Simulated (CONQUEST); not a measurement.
**Cu3Sn: density-of-states run**

- system: Cu3Sn (8 atoms in the cell)
- method: Kohn-Sham DFT of a periodic cell, PBEsol, PseudoDojo NC PBEsol, no spin polarisation (CONQUEST 1.3)

The structure derives from a Materials Project entry.

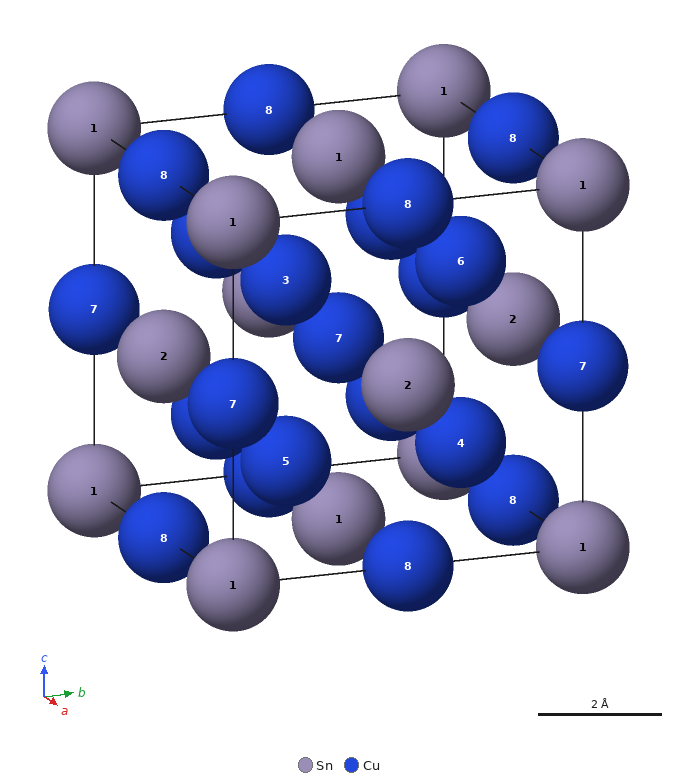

Figure 1. The structure as given in the input (spheres-only view of the cell 2 times as large as that of the calculation, set on its symmetry axes, seen slightly off an axis; atoms are numbered from 1 in the order of the input).

## The input
```
IO.Title Cu3Sn
IO.Coordinates coords.dat
IO.FractionalAtomicCoords F
IO.Iprint 2
IO.Iprint_init 1
General.NumberOfSpecies 2
General.PseudopotentialType hamann
AtomMove.TypeOfRun static
AtomMove.FullStress T
Grid.GridCutoff 150
DM.SolutionMethod diagon
Diag.MPMesh T
Diag.GammaCentred T
Diag.MPMeshX 4
Diag.MPMeshY 4
Diag.MPMeshZ 3
Diag.kT 0.00183747
minE.SCTolerance 1e-6
Diag.SmearingType 1
Diag.MPOrder 1
SC.MaxIters 100
IO.AtomChargeOutput T
IO.writeDOS T
IO.write_proj_DOS T
%block ChemicalSpeciesLabel
1 118.710 Sn
2 63.550 Cu
%endblock
```

Run on 1 thread of Intel Xeon @ 2.50GHz (Skylake/Cascade Lake), 16 GiB of memory available, shared host.

Run as:
```bash
Conquest, then PostProcessCQ with the Process lines added to Conquest_input
```

## Output
```
Simulation cell dimensions:     8.2393 a0 x     8.2393 a0 x    11.6521 a0

      Atomic coordinates (a0)
         Atom         X         Y         Z  Species
            1    0.0000    0.0000    0.0000        1
            2    4.1197    4.1197    5.8261        1
            3    0.0000    4.1197    8.7391        2
            4    4.1197    0.0000    2.9130        2
            5    0.0000    4.1197    2.9130        2
            6    4.1197    0.0000    8.7391        2
            7    0.0000    0.0000    5.8261        2
            8    4.1197    4.1197    0.0000        2

         Monkhorst-Pack mesh:   4 x   4 x   3 gamma-centred
        This calculation includes non-local pseudopotentials,
         with a maximum core radius of      7.49378415

    Job title: Cu3Sn
    Job to be run: static calculation

    Ground state search:
      Support functions represented with PAO basis
      1:1 PAO to SF mapping
      Non-spin-polarised electrons
      Solving for the K matrix using diagonalisation
      Using order  1 Methfessel-Paxton smearing

    Integration grid size:     48 x   48 x   72

    Integration grid spacing:  0.172 a0 x 0.172 a0 x 0.162 a0

    Number of species:  2
    --------------------------------------------------------
    |   #  mass (au)  Charge (e)  SF Rad (a0)  NSF  Label  |
    --------------------------------------------------------
    |   1    118.710      14.000        7.724   18  Sn     |
    |   2     63.550      19.000        7.209   19  Cu     |
    --------------------------------------------------------
          SCF tolerance:                 0.00000100
          SCF iterations:               100

    LibXC version:  6. 2. 2
    Using the GGA functional Perdew, Burke & Ernzerhof SOL
    Using the GGA functional Perdew, Burke & Ernzerhof SOL

           radial cut-off to be used is taken to be max PAO cut-off radius for this species:    7.493784

           greatest ang. mom. for making density from PAOs:  2

           radial cut-off to be used is taken to be max PAO cut-off radius for this species:    7.031809

           greatest ang. mom. for making density from PAOs:  2
    Minimum blocs/proc is     2592. Maximum blocs/proc is     2592
    set_atom_dens: In set_atomic_density, electrons :     142.000000000000
 matrix_size & matrix_size_padH =          150         150

    Screened ion int: energy:   -1100.924744032523 Ha

    new_SC_potl: Starting.  Tolerance:  0.10000E-05

    PulayMixSC: Starting Pulay mixing, A_up =  0.500 A_dn =  0.500
    PulayMixSC: Spin non-polarised calculation.
          Harris-Foulkes Energy            :     -1294.142951422361193 Ha
          GroundState Energy (kT --> 0)    :     -1294.142960106092005 Ha
          Free Energy (E-TS)               :     -1294.142964447957411 Ha
          DFT Total Energy                 :     -1293.239053991104811 Ha
          Total number of electrons        :       141.999999999994600
    PulayMixSC: Pulay iteration     1 residual:              0.36346E-02
          Harris-Foulkes Energy            :     -1294.040592604038920 Ha
          GroundState Energy (kT --> 0)    :     -1294.040606602455455 Ha
          Free Energy (E-TS)               :     -1294.040613601663608 Ha
          DFT Total Energy                 :     -1293.632298967853330 Ha
          Total number of electrons        :       142.000050823883527
    PulayMixSC: Pulay iteration     2 residual:              0.22613E-02
          Harris-Foulkes Energy            :     -1293.897414798149612 Ha
          GroundState Energy (kT --> 0)    :     -1293.897379344178034 Ha
          Free Energy (E-TS)               :     -1293.897361617192246 Ha
          DFT Total Energy                 :     -1293.892998893512868 Ha
          Total number of electrons        :       142.000069185677887
    PulayMixSC: Pulay iteration     3 residual:              0.28115E-03
          Harris-Foulkes Energy            :     -1293.895976801661391 Ha
          GroundState Energy (kT --> 0)    :     -1293.895946017800952 Ha
          Free Energy (E-TS)               :     -1293.895930625870960 Ha
          DFT Total Energy                 :     -1293.895850684540846 Ha
          Total number of electrons        :       142.000090768591207
    PulayMixSC: Pulay iteration     4 residual:              0.58213E-04
          Harris-Foulkes Energy            :     -1293.895947228177420 Ha
          GroundState Energy (kT --> 0)    :     -1293.895914114844345 Ha
          Free Energy (E-TS)               :     -1293.895897558177921 Ha
          DFT Total Energy                 :     -1293.895856700828290 Ha
          Total number of electrons        :       142.000102970973074
    PulayMixSC: Pulay iteration     5 residual:              0.32198E-04
          Harris-Foulkes Energy            :     -1293.895928159415007 Ha
          GroundState Energy (kT --> 0)    :     -1293.895897396104147 Ha
          Free Energy (E-TS)               :     -1293.895882014448716 Ha
          DFT Total Energy                 :     -1293.895906891610139 Ha
          Total number of electrons        :       142.000104736040072
    PulayMixSC: Pulay iteration     6 residual:              0.16645E-04
          Harris-Foulkes Energy            :     -1293.895923093961756 Ha
          GroundState Energy (kT --> 0)    :     -1293.895891821909345 Ha
          Free Energy (E-TS)               :     -1293.895876185883026 Ha
          DFT Total Energy                 :     -1293.895922139043250 Ha
          Total number of electrons        :       142.000105356138761
    PulayMixSC: Pulay iteration     7 residual:              0.33452E-05
          Harris-Foulkes Energy            :     -1293.895922618529539 Ha
          GroundState Energy (kT --> 0)    :     -1293.895891368677667 Ha
          Free Energy (E-TS)               :     -1293.895875743751731 Ha
          DFT Total Energy                 :     -1293.895922611715378 Ha
          Total number of electrons        :       142.000105445151092
    PulayMixSC: Pulay iteration     8 residual:              0.35407E-06
    PulayMixSC: Reached SCF tolerance of  0.35407E-06 after      8 iterations
      | Number of electrons      =       142.000105
      |* band energy as 2Tr[K.H] =      -191.668294860344560 Ha
      |  screened ion-ion energy =     -1100.924744032522995 Ha
      |  Ha correction           =        11.978641864537785 Ha
      |  XC correction           =       -13.281540640210467 Ha
      | GS Energy with kT -> 0   =     -1293.895891368677667 Ha
      | Free Energy as E-TS      =     -1293.895875743751731 Ha
      |* Harris-Foulkes energy   =     -1293.895922618529539 Ha
      |* DFT total energy        =     -1293.895922611715378 Ha
      |  estimated accuracy      =        -0.000000006814162 Ha
    get_E_and_F: Change in energy during last step of electronic optimisation:  0.47543E-06

    BIBLIOGRAPHY: Please consider citing the following references in the conquest.bib file

    CONQUEST:         Bowler2002pt, Miyazaki2004, Nakata2020
    Basis:            Bowler2019
    DM:               Bowler:2006xr
    Pseudopotentials: Hamann2013, Bowler2019
    XC references from LibXC:
```

## File coords.dat
```
    8.2393112896     0.0000000000     0.0000000000
    0.0000000000     8.2393112896     0.0000000000
    0.0000000000     0.0000000000    11.6521457707
8
  0.0000000000   0.0000000000   0.0000000000 1 T T T
  4.1196556448   4.1196556448   5.8260728854 1 T T T
  0.0000000000   4.1196556448   8.7391093281 2 T T T
  4.1196556448   0.0000000000   2.9130364427 2 T T T
  0.0000000000   4.1196556448   2.9130364427 2 T T T
  4.1196556448   0.0000000000   8.7391093281 2 T T T
  0.0000000000   0.0000000000   5.8260728854 2 T T T
  4.1196556448   4.1196556448   0.0000000000 2 T T T
```

## File PostProcessCQ.log
```
CONQUEST charge density conversion and STM image simulation

D. R. Bowler (UCL) and A. Nakata (NIMS)

  Creating projected density of states (pDOS); also generating DOS

  Calculating density of states (DOS)
    Reading k-points from eigenvalues file, not setting from input file
    Fermi level:     -0.15251 Ha   (=    -4.150 eV)
  Reading bands between   -0.100E+13Ha and    0.100E+13Ha
  Bands     1 to   150 were written out by CONQUEST
  DOS lower limit set by user:     -0.60250 Ha
  DOS upper limit set by user:      0.19750 Ha
  Sigma set by user:     0.002000 Ha
  Dividing DOS into   301 bins of width     0.002720 Ha
 iDOS_low is    33.999999989799861
  DOS between      -0.611 Ha and Ef integrates to       74.000 electrons
  DOS between      -0.611 Ha and       0.206 Ha integrates to      100.051 electrons

  Calculating projected density of states (DOS)
    Resolving in l
    Producing pDOS for all atoms in cell
  Opening block file: hilbert_make_blk.dat
  Original run on        1 processors
  Results of integrating pDOS between      -0.611 and       0.206 Ha (electrons per atom).
       Atom       Total        l=0        l=1        l=2
          1       3.201      0.949      1.817      0.434
          2       3.201      0.949      1.817      0.434
          3      11.381      0.574      1.013      9.794
          4      11.381      0.574      1.013      9.794
          5      11.381      0.574      1.013      9.794
          6      11.381      0.574      1.013      9.794
          7      11.037      0.477      0.794      9.766
          8      11.037      0.477      0.794      9.766
  Integrated pDOS:      74.000 electrons
```

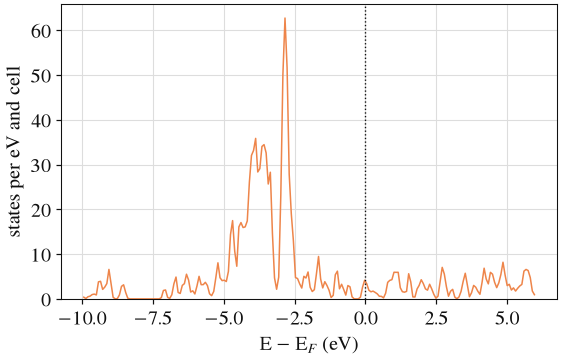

Figure 2. Density of states from the levels on the mesh of the run, whose fine structure reflects that mesh, with energies from the Fermi level of the run. At the top of the window the curve may fall because the computed bands end.

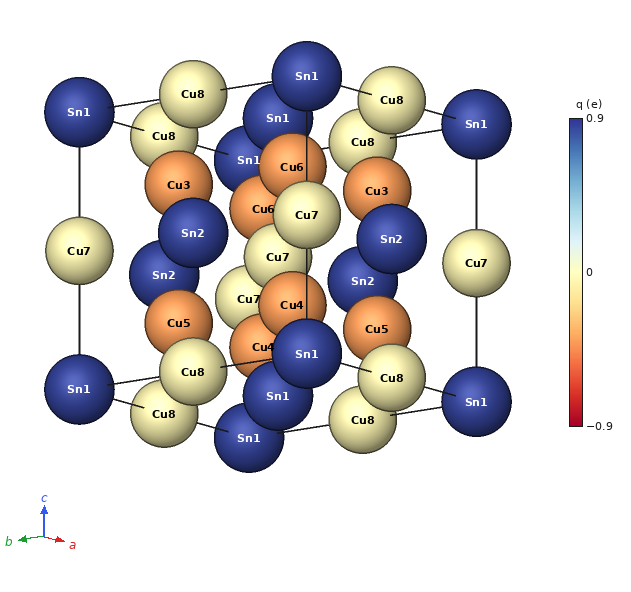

Figure 3. Mulliken charges, as the colour of each atom (spheres-only view of the cell 2 times as large as that of the calculation, set on its symmetry axes, seen at an oblique angle; atoms are numbered from 1 in the order of the input). By element: Sn +0.85 and Cu −0.40 to −0.04 e.

## Summary

- outcome: converged
- space group (tolerance 0.01 Å): Fm-3m (225)
- electrons treated: 142
- free energy: −35208.7004 eV
- Fermi energy of the self-consistent step: −4.150 eV
- gap on the k-point mesh: none (metallic)
- wall time: 2.4 min
- peak memory: 1.6 GiB
